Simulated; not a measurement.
**CHPSi (triplet): trial inputs and their diagnosis**

3 inputs are run for CHPSi (triplet) as typed; the log has to tell whether the result can be used and what must change.

Program: an electronic-structure code, Gaussian basis. Level of theory: the settings change from run to run. These are calculated values, not measurements.

19 further runs of the same task are left out: 10 that didn't finish, 9 set aside as unsound or not needed. Runs told in other sessions of the task aren't counted.

## 1. What is computed

The geometry is a PBE0/def2-TZVP stationary point (not a proven minimum) of the parent state, kept for this charge and spin.

4 atoms, charge 0, spin multiplicity 3.

Atoms are counted from 1 here; the program's logs count them from 0.

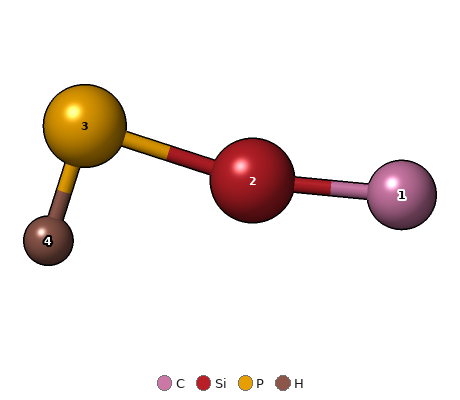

The structure; carbon pink, silicon red, phosphorus amber, hydrogen brown; atoms are numbered from 1 in the order of the file.

Geometry (Å):

```
C     0.0000   -0.0882    2.3892
Si    0.0000    0.1110    0.6286
P     0.0000   -0.1091   -1.4448
H     0.0000    1.3115   -1.5860
```

## 2. Attempt 1

Input file in.yaml:

```yaml
crystal:
  periodic: [false, false, false]
  atoms:
    - {symbol: C, position_ang: [0.000000, -0.088217, 2.389201]}
    - {symbol: Si, position_ang: [0.000000, 0.111019, 0.628617]}
    - {symbol: P, position_ang: [0.000000, -0.109138, -1.444848]}
    - {symbol: H, position_ang: [0.000000, 1.311548, -1.586020]}
basis:
  gaussian: {orbitals: cc-pVDZ}
magnetization: {spin_polarized: false, initial_magnetization: 2}
correlation: {active_space: {window: {electrons: 4, orbitals: 4}, states: [{multiplicity: 3, irrep: T2g, weights: [1]}]}}
```

On the command line:

```console
$ dft run in.yaml --threads 1 --pin off --events-out ev --progress --plain --max-ram 2393MiB
```

Log:

```text
Functional definition: HF
  name "HF"
  cite "Fock, Z. Phys. 61, 126 (1930) doi:10.1007/BF01340294"
  parent pbe
  exchange = exact_x
  correlation = 0
the irreps are read with x along [0.000, 1.000, 0.000], y along [0.000, 0.000, 1.000] and z along [1.000, 0.000, 0.000] of the geometry given
1039 factors; integrals over basis functions are off by at most 1.8e-7 eV
mean field evaluation 1: about -18173.1990 eV, gradient 1.3e1 eV
mean field evaluation 2: about -18173.2030 eV, gradient 1.3e1 eV
mean field evaluation 4: about -18174.4983 eV, gradient 4.1e0 eV
mean field evaluation 8: about -18174.6513 eV, gradient 2.4e-1 eV
mean field evaluation 16: about -18172.4244 eV, gradient 6.7e0 eV
mean field evaluation 32: about -18172.2302 eV, gradient 1.1e1 eV
mean field evaluation 64: about -18174.5694 eV, gradient 1.9e0 eV
mean field evaluation 96: about -18173.3561 eV, gradient 2.1e-1 eV
mean field -18174.65414545 eV, -667.9062206222 hartree, gradient 1.4e-6 eV, S^2 2.000000; 14 other end points of the search recorded, 0 dependent functions left out
reference -18174.65414545 eV, -667.9062206222 hartree; 19, 17 occupied and 36, 38 virtual orbitals, 1039 factors
Error: the irrep T2g is not accepted for these orbitals, which take A', A'', or 1 to 2
```

It took 4.7 s on 1 thread of Arm Neoverse V1, shared host.

Diagnosis: The run stopped with an error. The symmetry label isn't among those of the (sub)group in which the program labels its orbitals. To mend it, name an irrep that the log lists.

## 3. Attempt 2

Input file in.yaml:

```yaml
crystal:
  periodic: [false, false, false]
  atoms:
    - {symbol: C, position_ang: [0.000000, -0.088217, 2.389201]}
    - {symbol: Si, position_ang: [0.000000, 0.111019, 0.628617]}
    - {symbol: P, position_ang: [0.000000, -0.109138, -1.444848]}
    - {symbol: H, position_ang: [0.000000, 1.311548, -1.586020]}
basis:
  gaussian: {orbitals: cc-pVDZ}
magnetization: {spin_polarized: false, initial_magnetization: 2}
correlation: {method: fic_mrcisd_q, electrons: valence, active_space: {window: {electrons: 4, orbitals: 4}, places: [1, 2]}}
```

Same command.

Log:

```text
Error: invalid value for `correlation.active_space`: name one of window, places and ras
```

Wall time 0.03 s (1 thread of Arm Neoverse V1, shared host).

What is wrong: The run was refused. The active space is defined twice. Fix: keep one definition.

(Part 1 of 2 ends here.)
